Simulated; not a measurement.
# N: energies, forces and stress near the listed structure

Aim: see how energy, forces, stress and gap of N answer to random distortions, further strains and shifts, swapped elements, other functionals. Nothing is relaxed unless a step says so.

Computed with an electronic-structure code (DFT PBEsol, scalar-relativistic, plane waves, PAW, unless a step's input says otherwise).

**1. Starting point**

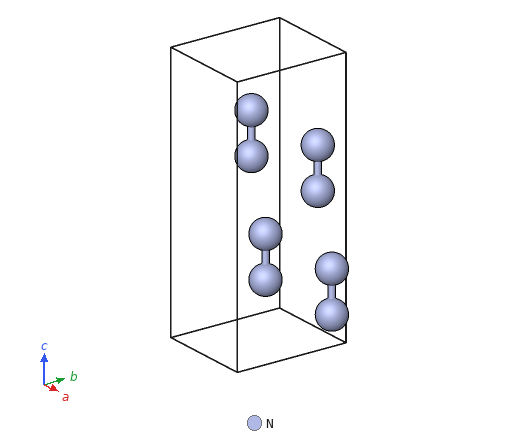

Start, viewed slightly off an axis; nitrogen light blue. 2×1×1 cells are drawn.

Structure file:

```cif
data_structure
_symmetry_space_group_name_H-M 'P6_3/mmc'
_symmetry_Int_Tables_number 194
_cell_length_a 4.1672
_cell_length_b 4.1672
_cell_length_c 7.0060
_cell_angle_alpha 90.000
_cell_angle_beta 90.000
_cell_angle_gamma 120.000
_cell_volume 105.37
loop_
_atom_site_label
_atom_site_type_symbol
_atom_site_symmetry_multiplicity
_atom_site_Wyckoff_symbol
_atom_site_fract_x
_atom_site_fract_y
_atom_site_fract_z
_atom_site_occupancy
N1 N 4 f 0.33333 0.66667 0.32893 1
```

The structure comes from the Materials Project (structure only).

**2. Another functional, on a distorted cell: LDA**

Against the listed cell: strain xx, yy, zz, yz, xz, xy = +5.5, +5.5, +4.0, +0.0, +0.0, +0.0 %; atoms moved by 0.10 Å root mean square, at most 0.10 Å.

input.yaml reads:

```yaml
crystal:
  lattice:
    - [4.3961389089, 0.0, 0.0]
    - [-2.1980694544, 3.8071679737, 0.0]
    - [0.0, 0.0, 7.2857532302]
  atoms:
    - { symbol: "N", position: [0.33333333, 0.66666667, 0.3146565673] }
    - { symbol: "N", position: [0.33333333, 0.66666667, 0.1853434327] }
    - { symbol: "N", position: [0.66666667, 0.33333333, 0.8146565673] }
    - { symbol: "N", position: [0.66666667, 0.33333333, 0.6853434327] }
basis:
  ecutwfc: 420
kpoints:
  mp_grid: { grid: [6, 6, 4] }
hamiltonian:
  xc: lda
scf:
  occupations: { method: gaussian, width: 0.02 }
output:
  forces: true
  stress: true
  eigenvalues: true
  populations: true
```

Command:

```
$ dft run input.yaml --threads 1 --pin off --max-ram 1331MiB --backend cpu --events-out ev --progress --plain --runs-dir out
```

What it wrote, cut to the lines that bear on the results:

```text
Warning: RAYON_NUM_THREADS=1 ignored (pool sized by the plan → 1); use --threads N
[...]
Pseudopotentials: kind: paw
Pseudopotential: N, paw, valence charge 5, recommended cutoff 420 eV (normal), N.paw
Functional definition: SPW92
[...]
Crystal: 4 atoms, lattice volume = 121.940 Å³
Basis set: ecut = 420 eV, 2419 PW (Γ)
Bands: 14, of which v1, the nominal top of the filled ones, is band 10 counted from 1 (9 counted from 0)
Symmetry: 24 space group operations
Space group: P63/mmc (ITA 194), of the structure as read, at distance tolerance 5.0e-5 Å
k-points: 21 of 144
[...]
SCF iter   1: F=—  HF=-1489.409662 eV  |F-HF|=—  |Δ(HF+E_count)|=         —  Δρ=6.66e-3  dr2=3.63e-2  ethr=1.77e-3  ⟨swp⟩=5.3  Hψ=1613  notcnv=0
[...]
SCF iter   6: F=-1489.439311 eV  HF=-1489.439311 eV  |F-HF|=1.52e-9  |Δ(HF+E_count)|=   3.49e-8  Δρ=4.29e-6  dr2=1.10e-8  ethr=5.00e-10  ⟨swp⟩=4.9  Hψ=1247  notcnv=0
[...]
SCF converged after 6 iterations
Free energy (F): -1489.439311 eV
[...]
E sigma→0 (E₀):  -1489.439311 eV
Fermi energy:    -2.454443 eV
[...]
--- Forces (eV/Å), atoms counted from 1 ---
  atom   1  N     -0.00000000    -0.00000000    39.67621489
  atom   2  N     -0.00000000     0.00000000   -39.67621489
  atom   3  N      0.00000000    -0.00000000    39.67621489
  atom   4  N     -0.00000000     0.00000000   -39.67621489
[...]
--- Stress (GPa, compression-positive) ---
       -0.180711       0.000000       0.000000
        0.000000      -0.180711      -0.000000
        0.000000      -0.000000      97.773273
  P = ⅓ Tr σ = 32.4706 GPa (324.706 kbar)
--- Band table (eV; the first three rows and the last of 21) ---
  k-point 0: bands = ["-27.3652", "-27.3585", "-10.2027", "-10.2027", "-10.1631", "-10.1631", "-9.4503", "-8.9347", "-7.7714", "-7.0554", "2.8509", "3.0914", "3.0914", "3.5711"]
[...]
--- Löwdin populations: 4 sites ---
  site symbol       q [e]
     0      N      4.8656
     1      N      4.8656
     2      N      4.8656
     3      N      4.8656
  spilling = 0.026880 (of n_electrons = 20.000000)
```

Run time: 4.4 s. Hardware: 1 thread of an x86-64 CPU, shared host; peak memory 0.34 GiB.

By site:

```csv
atom,Löwdin electrons
N1,4.87
N2,4.87
N3,4.87
N4,4.87
```

The Löwdin counts miss 0.54 of the 20 electrons, which the atomic orbitals do not span, so they are no charges.

**3. Changed: mixing.algorithm msr1, mixing.beta 0.7**

input.yaml, as its differences from that of step 2:

```diff
@@ -18,6 +18,6 @@
   occupations: { method: gaussian, width: 0.02 }
+  mixing: { algorithm: msr1, beta: 0.7 }
 output:
   forces: true
+  eigenvalues: true
   stress: true
-  eigenvalues: true
-  populations: true
```

Command:

```
$ dft run input.yaml --threads 1 --pin off --max-ram 1331MiB --backend cpu --events-out ev --progress --plain --runs-dir out
```

What it wrote, cut to the lines that bear on the results:

```text
Warning: RAYON_NUM_THREADS=1 ignored (pool sized by the plan → 1); use --threads N
[...]
Pseudopotentials: kind: paw
Pseudopotential: N, paw, valence charge 5, recommended cutoff 420 eV (normal), N.paw
Functional definition: SPW92
[...]
Crystal: 4 atoms, lattice volume = 121.940 Å³
Basis set: ecut = 420 eV, 2419 PW (Γ)
Bands: 14, of which v1, the nominal top of the filled ones, is band 10 counted from 1 (9 counted from 0)
Symmetry: 24 space group operations
Space group: P63/mmc (ITA 194), of the structure as read, at distance tolerance 5.0e-5 Å
k-points: 21 of 144
[...]
SCF iter   1: F=—  HF=-1489.409662 eV  |F-HF|=—  |Δ(HF+E_count)|=         —  Δρ=6.66e-3  dr2=3.63e-2  ethr=1.77e-3  ⟨swp⟩=5.3  Hψ=1613  notcnv=0
[...]
SCF iter   6: F=-1489.439311 eV  HF=-1489.439311 eV  |F-HF|=6.27e-10  |Δ(HF+E_count)|=   7.44e-9  Δρ=2.27e-6  dr2=2.91e-9  ethr=5.00e-10  ⟨swp⟩=4.6  Hψ=1141  notcnv=0
[...]
SCF converged after 6 iterations
Free energy (F): -1489.439311 eV
[...]
E sigma→0 (E₀):  -1489.439311 eV
Fermi energy:    -2.454487 eV
[...]
--- Forces (eV/Å), atoms counted from 1 ---
  atom   1  N     -0.00000000    -0.00000000    39.67611757
  atom   2  N     -0.00000000     0.00000000   -39.67611757
  atom   3  N      0.00000000    -0.00000000    39.67611757
  atom   4  N      0.00000000     0.00000000   -39.67611757
[...]
--- Stress (GPa, compression-positive) ---
       -0.180763       0.000000       0.000000
        0.000000      -0.180763      -0.000000
        0.000000      -0.000000      97.773096
  P = ⅓ Tr σ = 32.4705 GPa (324.705 kbar)
--- Band table (eV; the first three rows and the last of 21) ---
  k-point 0: bands = ["-27.3652", "-27.3586", "-10.2028", "-10.2028", "-10.1632", "-10.1632", "-9.4503", "-8.9348", "-7.7714", "-7.0555", "2.8508", "3.0913", "3.0913", "3.5711"]
[...]
```

It took 3.5 s on 1 thread of an x86-64 CPU, shared host; peak memory 0.33 GiB.

| run | ending | energy change | pressure (GPa) | gap (eV) | force (eV/Å) | cycles | time |
| --- | --- | --- | --- | --- | --- | --- | --- |
| step 2 | converged | 0 | 32.5 | 9.20 | 39.68 | 6 | 4.4 s |
| variant | converged | 0.0 meV/atom | 32.5 | 9.20 | 39.68 | 6 | 3.5 s |

Energy and cycle count are those of the reference, so the change (mixing) left the result and the number of cycles as they were.

**4. Random moves and strain, cell strained**

What differs from the listed cell: strain xx, yy, zz, yz, xz, xy = +1.9, +0.1, -3.5, +0.2, -1.4, -0.1 %; atoms moved by 0.15 Å root mean square, at most 0.20 Å.

input.yaml reads:

```yaml
crystal:
  lattice:
    - [4.2477020762, -0.0044589391, -0.058799655]
    - [-2.1277125926, 3.6162114483, 0.0358959005]
    - [-0.0988547095, 0.0126108063, 6.7633155484]
  atoms:
    - { symbol: "N", position: [0.3696530696, 0.7143927342, 0.340948304] }
    - { symbol: "N", position: [0.2913032782, 0.6485975998, 0.1678070441] }
    - { symbol: "N", position: [0.6861181049, 0.3416931498, 0.8218404061] }
    - { symbol: "N", position: [0.6529255474, 0.2953165162, 0.6694056731] }
basis:
  ecutwfc: 420
kpoints:
  mp_grid: { grid: [6, 6, 4] }
hamiltonian:
  xc: pbesol
scf:
  occupations: { method: gaussian, width: 0.02 }
output:
  forces: true
  stress: true
  eigenvalues: true
```

Command:

```
$ dft run input.yaml --threads 1 --pin off --max-ram 1331MiB --backend cpu --events-out ev --progress --plain --runs-dir out
```

What it wrote, cut to the lines that bear on the results:

```text
Warning: RAYON_NUM_THREADS=1 ignored (pool sized by the plan → 1); use --threads N
[...]
Pseudopotentials: kind: paw
Pseudopotential: N, paw, valence charge 5, recommended cutoff 420 eV (normal), N.paw
Functional definition: PBEsol
[...]
Crystal: 4 atoms, lattice volume = 103.803 Å³
Basis set: ecut = 420 eV, 2007 PW (Γ), exchange–correlation on 60×60×96 points (8 copies of the dense FFT grid, shifted against one another)
Bands: 14, of which v1, the nominal top of the filled ones, is band 10 counted from 1 (9 counted from 0)
Symmetry: 1 space group operations
Space group: P1 (ITA 1), of the structure as read, at distance tolerance 4.7e-5 Å
k-points: 76 of 144 (time reversal used)
[...]
SCF iter   1: F=—  HF=-1513.000993 eV  |F-HF|=—  |Δ(HF+E_count)|=         —  Δρ=6.68e-3  dr2=4.01e-2  ethr=1.77e-3  ⟨swp⟩=5.2  Hψ=5818  notcnv=0
[...]
SCF iter   7: F=-1513.003263 eV  HF=-1513.003263 eV  |F-HF|=2.66e-7  |Δ(HF+E_count)|=   4.21e-6  Δρ=1.34e-5  dr2=9.61e-8  ethr=5.00e-10  ⟨swp⟩=3.1  Hψ=4713  notcnv=0
[...]
SCF converged after 7 iterations
Free energy (F): -1513.003263 eV
[...]
E sigma→0 (E₀):  -1513.003263 eV
Fermi energy:    -2.557675 eV
[...]
--- Forces (eV/Å), atoms counted from 1 ---
  atom   1  N     -1.52897837    -2.15482364   -10.18029279
  atom   2  N      1.56002848     2.11087109    10.15457839
  atom   3  N      0.21058638     1.53216301     9.47443548
  atom   4  N     -0.24163632    -1.48820668    -9.44872814
[...]
--- Stress (GPa, compression-positive) ---
       -0.214154      -0.470057      -2.260150
       -0.470056      -0.038820      -1.060460
       -2.260148      -1.060458      -2.773322
  P = ⅓ Tr σ = -1.0088 GPa (-10.088 kbar)
--- Band table (eV; the first three rows and the last of 76) ---
  k-point 0: bands = ["-25.1082", "-22.6639", "-10.3804", "-9.0453", "-8.1521", "-8.1480", "-6.9983", "-6.7677", "-6.7567", "-5.7289", "0.9200", "1.0051", "2.7691", "2.8452"]
[...]
```

Wall time 17 s (1 thread of an x86-64 CPU, shared host); peak memory 0.43 GiB.

**5. A further run, with the input changed**

input.yaml, as its differences from that of step 4:

```diff
@@ -13,3 +13,3 @@
 kpoints:
-  mp_grid: { grid: [6, 6, 4] }
+  mp_grid: { grid: [6, 5, 5] }
 hamiltonian:
@@ -18,5 +18,6 @@
   occupations: { method: gaussian, width: 0.02 }
+  max_iter: 80
 output:
   forces: true
+  eigenvalues: true
   stress: true
-  eigenvalues: true
```

Command:

```
$ dft run input.yaml --threads 1 --pin off --max-ram 1331MiB --backend cpu --events-out ev --progress --plain --runs-dir out
```

What it wrote, cut to the lines that bear on the results:

```text
Warning: RAYON_NUM_THREADS=1 ignored (pool sized by the plan → 1); use --threads N
[...]
Pseudopotentials: kind: paw
Pseudopotential: N, paw, valence charge 5, recommended cutoff 420 eV (normal), N.paw
Functional definition: PBEsol
[...]
Crystal: 4 atoms, lattice volume = 103.803 Å³
Basis set: ecut = 420 eV, 2007 PW (Γ), exchange–correlation on 60×60×96 points (8 copies of the dense FFT grid, shifted against one another)
Bands: 14, of which v1, the nominal top of the filled ones, is band 10 counted from 1 (9 counted from 0)
Symmetry: 1 space group operations
Space group: P1 (ITA 1), of the structure as read, at distance tolerance 4.7e-5 Å
k-points: 76 of 150 (time reversal used)
[...]
SCF iter   1: F=—  HF=-1513.000892 eV  |F-HF|=—  |Δ(HF+E_count)|=         —  Δρ=6.68e-3  dr2=4.01e-2  ethr=1.77e-3  ⟨swp⟩=5.3  Hψ=5828  notcnv=0
[...]
SCF iter   7: F=-1513.003163 eV  HF=-1513.003162 eV  |F-HF|=2.71e-7  |Δ(HF+E_count)|=   4.15e-6  Δρ=1.35e-5  dr2=9.81e-8  ethr=5.00e-10  ⟨swp⟩=3.1  Hψ=4711  notcnv=0
[...]
SCF converged after 7 iterations
Free energy (F): -1513.003163 eV
[...]
E sigma→0 (E₀):  -1513.003163 eV
Fermi energy:    -2.554793 eV
[...]
--- Forces (eV/Å), atoms counted from 1 ---
  atom   1  N     -1.52899316    -2.15480921   -10.18027860
  atom   2  N      1.56003665     2.11085725    10.15457292
  atom   3  N      0.21059974     1.53219901     9.47449580
  atom   4  N     -0.24164388    -1.48824360    -9.44879833
[...]
--- Stress (GPa, compression-positive) ---
       -0.214010      -0.470070      -2.260042
       -0.470070      -0.038908      -1.060348
       -2.260040      -1.060346      -2.772866
  P = ⅓ Tr σ = -1.0086 GPa (-10.086 kbar)
--- Band table (eV; the first three rows and the last of 76) ---
  k-point 0: bands = ["-25.1082", "-22.6639", "-10.3804", "-9.0453", "-8.1522", "-8.1480", "-6.9983", "-6.7677", "-6.7567", "-5.7289", "0.9200", "1.0051", "2.7691", "2.8451"]
[...]
```

Wall time 17 s (1 thread of an x86-64 CPU, shared host); peak memory 0.42 GiB.

**6. Can this result be trusted?**

The program finished normally. Convergence says nothing about whether the input makes sense.

The suspect setting: kpoints.mp_grid.grid is [6, 5, 5]. What could go wrong: uneven k-mesh. Here it did no harm, as the sound run's energy shows (within 1 meV an atom).

To undo it: set kpoints.mp_grid.grid to [6, 6, 4].

| run | ending | energy change | pressure (GPa) | gap (eV) | force (eV/Å) | cycles | time |
| --- | --- | --- | --- | --- | --- | --- | --- |
| step 4 | converged | 0 | -1.0 | 6.34 | 10.52 | 7 | 17 s |
| altered | converged | 0.0 meV/atom | -1.0 | 6.35 | 10.52 | 7 | 17 s |

Changing the k-point mesh hardly moves the energy: 0.0 meV/atom.

(Continued in part 2 of 2.)
